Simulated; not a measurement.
# SnI2 (model structure): what the settings do to the optical spectrum, part 2 of 2

Settings are changed, step by step, from a base run on SnI2 (model structure). The cell was made here by substitution or stacking, whether or not such a phase is known.

DFT, PBE, plane-wave PAW, default files, scalar-relativistic, independent-particle optical response without local fields.

So far. Step 4 (Coarser mesh, 6×6×1): The static polarisability stays at 3.75 Å, the least direct gap stays at 2.44 eV, the onset stays at 2.44 eV and the strongest peak stays at 3.90 eV, in 52 % of the base run's time. Step 5 (Line width, 0.2 eV): The static polarisability stays at 3.75 Å, the least direct gap stays at 2.44 eV, the onset stays at 2.44 eV and the strongest peak goes from 3.90 to 3.87 eV, at about the same cost.

**7. Spin-orbit coupling**

Does spin-orbit coupling matter here? It needs spinor wave functions, so it costs several times more.

This step: DFT, PBE, plane-wave PAW, default files, with spin-orbit coupling, independent-particle optical response without local fields.

input.yaml reads:

```yaml
crystal:
  lattice:
    - [4.5769642946, 0.0, 0.0]
    - [-2.2884821473, 3.9637673513, 0.0]
    - [0.0, 0.0, 18.69]
  atoms:
    - { symbol: I, position: [0.0, 0.0, 0.5987125386] }
    - { symbol: I, position: [0.6666666667, 0.3333333333, 0.4012874614] }
    - { symbol: Sn, position: [0.3333333333, 0.6666666667, 0.5] }
kpoints:
  mp_grid: { grid: [7, 7, 1] }
scf:
  occupations: { method: fixed }
hamiltonian:
  xc: pbe
  pseudopotentials: { kind: paw_fr }
magnetization:
  noncollinear: true
  spin_orbit: true
output:
  optics:
    e_range: [0, 10]
    de: 0.05
    sigma: 0.15
    nscf_kmesh: { grid: [12, 12, 1] }
    bands: { spectra_wanted_up_to: 10 }
```

The run is started by

```
> dft run input.yaml --threads 4 --pin off --max-ram 8192MiB --backend cpu --events-out ev --progress --plain --runs-dir out
```

Numbers of over 12 decimals in the logs are rounded to 6 here.

Log:

```text
[...]
Crystal: 3 atoms, lattice volume = 339.074 Å³
Basis set: ecut = 420 eV, 6657 PW (Γ)
Bands: 58, of which v1, the nominal top of the filled ones, is band 48 counted from 1 (47 counted from 0)
[...]
k-points: 8 of 49
[...]
SCF 1 converged in 11 iterations: F = -21059.840998 eV  dr2 = 1.34e-12
[...]
SCF converged after 11 iterations
Magnetization: |M| = 0.0000 μB,  M = (+0.0000, +0.0000, +0.0000) μB
[...]
Free energy (F): -21059.840998 eV
[...]
Fermi energy:    -1.925614 eV
[...]
(head of the table of spectra)
# eps_inf(xx yy zz) = 3.638529 3.638529 3.155772
# eps_inf_bands = all
# eps_inf_summed_bands(xx yy zz) = 3.586382 3.586382 3.103977
# eps_inf_completed(xx yy zz) = 3.638529 3.638529 3.155772
# k_sum = mesh_cells
# eps2_relative_error = 0.0006
# eps_inf_relative_error = 0.0040
# f_sum_n_eff(xx yy zz) = 19.305102 19.305102 19.308918 of n_electrons = 48.000000
# f_sum_n_eff_momentum_only(xx yy zz) = 15.464808 15.464808 15.502704
# n_bands = 116
# n_bands_set_by = photon_energy
# valid_up_to_ev = 14.109207
# evaluated_top_ev = 61.600000
# all_electron_strengths = true
# band_completion = completed
# lanczos_steps = 9
# wanted_up_to_ev = 10.000000
# change_inside_cells = 0.0005 (estimated)
```

Elapsed: 2.5 min, on 4 threads of Intel Xeon Platinum 8488C (Sapphire Rapids), shared host; peak memory 2.6 GiB; 9.3 min of CPU time.

This step gave:

```
static polarisability along x                         : 3.924 Å
onset (0.5 % absorbance, or the direct gap if higher) : 2.202 eV
strongest absorbance peak                             : 3.633 eV
peak absorbance                                       : 19.34 %
least direct gap on the mesh                          : 2.202 eV
bands summed                                          : 116
spectra valid up to                                   : 14.11 eV
program's estimate of the k-sum error in Im epsilon   : 0.06 %
electrons in the f-sum                                : 19.31
```

The absorbance of the free sheet has structure finer than the step of the table below, so its rows give means over 0.5 eV, whole bins alone (the curve runs from 0 to 10 eV). Peaks (eV: height): base run 3.90: 21.2, 4.65: 14.6, 7.40: 14.0, 9.60: 9.65; spin-orbit coupling 3.65: 19.3, 7.75: 11.7.

The runs together. Absorbance of the free sheet against photon energy; means over each step:

| photon energy (eV) | base run (%) | spin-orbit coupling (%) |
| --- | --- | --- |
| 1.5 | 0 | 0 |
| 2.0 | 0.00106 | 0.466 |
| 2.5 | 1.18 | 3.92 |
| 3.0 | 9.60 | 11.0 |
| 3.5 | 17.5 | 18.1 |
| 4.0 | 18.3 | 12.9 |
| 4.5 | 12.8 | 11.8 |
| 5.0 | 10.9 | 9.24 |
| 5.5 | 2.32 | 5.76 |
| 6.0 | 4.16 | 4.97 |
| 6.5 | 3.02 | 3.64 |
| 7.0 | 5.36 | 7.91 |
| 7.5 | 12.3 | 9.70 |
| 8.0 | 9.82 | 9.21 |
| 8.5 | 7.84 | 7.85 |
| 9.0 | 7.67 | 7.98 |
| 9.5 | 9.15 | 8.61 |

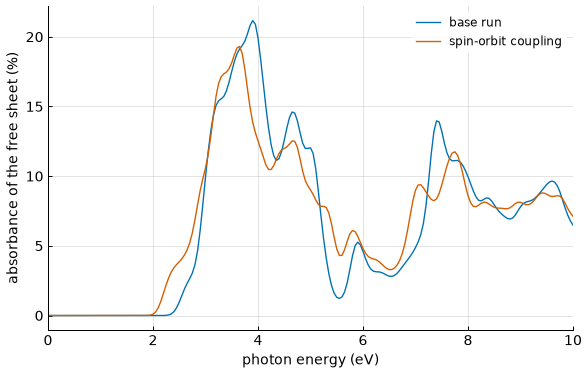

Absorbance of the free sheet against photon energy.

The static polarisability goes from 3.75 to 3.92 Å, the least direct gap goes from 2.44 to 2.20 eV, the onset goes from 2.44 to 2.20 eV and the strongest peak goes from 3.90 to 3.63 eV, at 8.2 times the base run's time.

**8. Scissors of 0.8 eV**

A scissors shift moves all empty bands up rigidly, as a cheap stand-in for the quasiparticle correction.

This step: DFT, PBE, plane-wave PAW, default files, scalar-relativistic, independent-particle optical response without local fields.

input.yaml, as its differences from that of step 7:

```diff
@@ -15,6 +15,3 @@
   xc: pbe
-  pseudopotentials: { kind: paw_fr }
-magnetization:
-  noncollinear: true
-  spin_orbit: true
+  pseudopotentials: { kind: paw }
 output:
@@ -24,2 +21,3 @@
     sigma: 0.15
+    scissors: 0.8
     nscf_kmesh: { grid: [12, 12, 1] }
```

Log:

```text
[...]
Crystal: 3 atoms, lattice volume = 339.074 Å³
Basis set: ecut = 420 eV, 6657 PW (Γ)
Bands: 29, of which v1, the nominal top of the filled ones, is band 24 counted from 1 (23 counted from 0)
[...]
k-points: 8 of 49
[...]
SCF 1 converged in 9 iterations: F = -21051.620890 eV  dr2 = 6.77e-12
[...]
SCF converged after 9 iterations
Free energy (F): -21051.620890 eV
[...]
Fermi energy:    -1.998121 eV
[...]
(head of the table of spectra)
# eps_inf(xx yy zz) = 3.124068 3.124068 2.821645
# eps_inf_bands = all
# eps_inf_summed_bands(xx yy zz) = 3.066864 3.066864 2.766627
# eps_inf_completed(xx yy zz) = 3.124068 3.124068 2.821645
# k_sum = mesh_cells
# eps2_relative_error = 0.0009
# eps_inf_relative_error = 0.0039
# f_sum_n_eff(xx yy zz) = 18.716408 18.716408 18.827350 of n_electrons = 48.000000
# f_sum_n_eff_momentum_only(xx yy zz) = 15.163007 15.163007 15.279637
# n_bands = 54
# n_bands_set_by = photon_energy
# valid_up_to_ev = 14.232182
# evaluated_top_ev = 60.750000
# all_electron_strengths = true
# band_completion = completed
# lanczos_steps = 12
# wanted_up_to_ev = 10.000000
# change_inside_cells = 0.0032 (estimated)
```

Elapsed: 18 s, on 4 threads; peak memory 1.3 GiB.

Numbers from this step:

* static polarisability along x: 3.159 Å
* onset (0.5 % absorbance, or the direct gap if higher): 3.238 eV
* strongest absorbance peak: 4.700 eV
* peak absorbance: 24.29 %
* least direct gap on the mesh: 3.238 eV
* bands summed: 54
* spectra valid up to: 14.23 eV
* program's estimate of the k-sum error in Im epsilon: 0.09 %
* electrons in the f-sum: 18.72

The absorbance of the free sheet has structure finer than the step of the table below, so its rows give means over 0.5 eV, whole bins alone (the curve runs from 0 to 10 eV). Peaks (eV: height): base run 3.90: 21.2, 4.65: 14.6, 7.40: 14.0, 9.60: 9.65; scissors of 0.8 eV 4.70: 24.3, 5.45: 16.7, 8.20: 15.2.

The runs together. Absorbance of the free sheet against photon energy; means over each step:

```csv
photon energy (eV),base run (%),scissors of 0.8 eV (%)
2.0,0.00106,0
2.5,1.18,0
3.0,9.60,0.0991
3.5,17.5,3.94
4.0,18.3,16.7
4.5,12.8,22.5
5.0,10.9,16.8
5.5,2.32,15.2
6.0,4.16,8.17
6.5,3.02,3.30
7.0,5.36,3.95
7.5,12.3,3.79
8.0,9.82,9.66
8.5,7.84,12.6
9.0,7.67,9.56
9.5,9.15,7.95
```

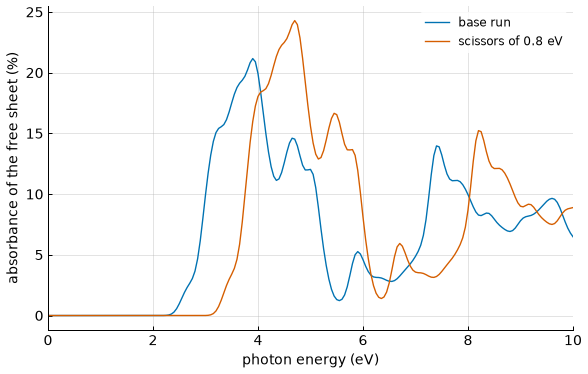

Absorbance of the free sheet, plotted against photon energy.

The static polarisability goes from 3.75 to 3.16 Å, the least direct gap goes from 2.44 to 3.24 eV, the onset goes from 2.44 to 3.24 eV and the strongest peak goes from 3.90 to 4.70 eV, at about the same cost.

**9. Cost and result**

Missteps, static runs and runs along another axis are left out of this table.

Times are for 4 threads of Intel Xeon Platinum 8488C (Sapphire Rapids), shared host. Results by setting:

| no. | run | static polarisability along x (Å) | least direct gap on the mesh (eV) | strongest absorbance peak (eV) | time | memory (GiB) |
| --- | --- | --- | --- | --- | --- | --- |
| 1 | spectrum | 3.747 | 2.438 | 3.903 | 19 s | 1.1 |
| 2 | coarser mesh, 6×6×1 | 3.746 | 2.438 | 3.903 | 9.7 s | 1.0 |
| 3 | line width, 0.2 eV | 3.749 | 2.438 | 3.873 | 20 s | 1.1 |
| 4 | spin-orbit coupling | 3.924 | 2.202 | 3.633 | 2.5 min | 2.6 |
| 5 | scissors of 0.8 eV | 3.159 | 3.238 | 4.700 | 18 s | 1.3 |

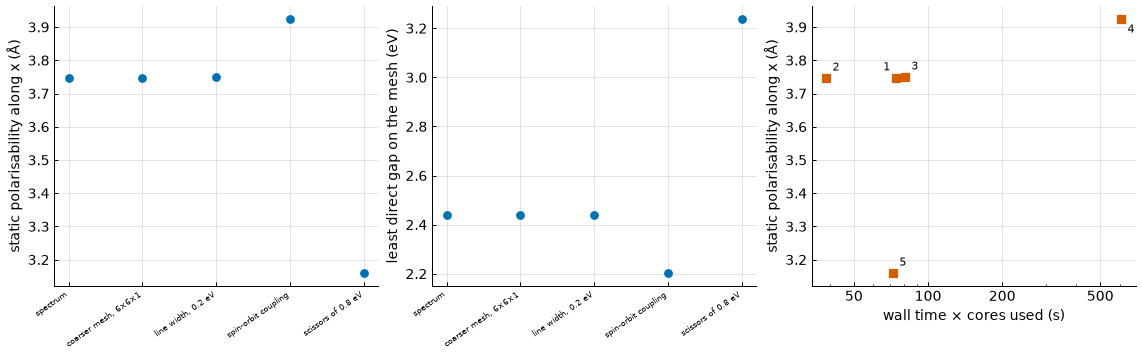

The series as plots; the last panel sets the first result against cost, with the runs numbered as in the table.

**10. Outcome**

```
static polarisability along x                         : 3.75 Å
onset (0.5 % absorbance, or the direct gap if higher) : 2.44 eV
strongest absorbance peak                             : 3.90 eV
peak absorbance                                       : 21.2 %
```

In words: The static polarisability, missteps apart, moves most in “scissors of 0.8 eV” (-16 %) and “spin-orbit coupling” (+5 %). It changes by under 1 % in “line width, 0.2 eV” and “coarser mesh, 6×6×1”. In the base run the highest peak of the absorbance is 21.2 % of normally incident light, at 3.90 eV (E ∥ x, up to 10 eV). Across the runs of step 9 the static polarisability along x runs from 3.16 Å (scissors of 0.8 eV) to 3.92 Å (spin-orbit coupling), while the wall time spans a factor of 16. Excitons and phonon-assisted transitions are missing, and so are local fields; PBE gaps are as a rule too small, which pulls the onset down and the polarisability up. In the base run ε includes the program's bounded estimate of what the bands above those summed add. Spin-orbit coupling is left out of the base run although heavy atoms are present. In the base run the cell is 18.7 Å high, and the in-plane polarisability is (ε − 1) times that height over 4π; a run in another cell uses its own height.

[Logs are printed without paths, hosts, clocks, repeated set-up lines and the standing remarks that a program may print on its own settings, such as how far it seeks lower states.]

[Hosts, paths, dates, database ids (printed as entryN), source tags and the programs' standing remarks are cut or masked in the printed files.]
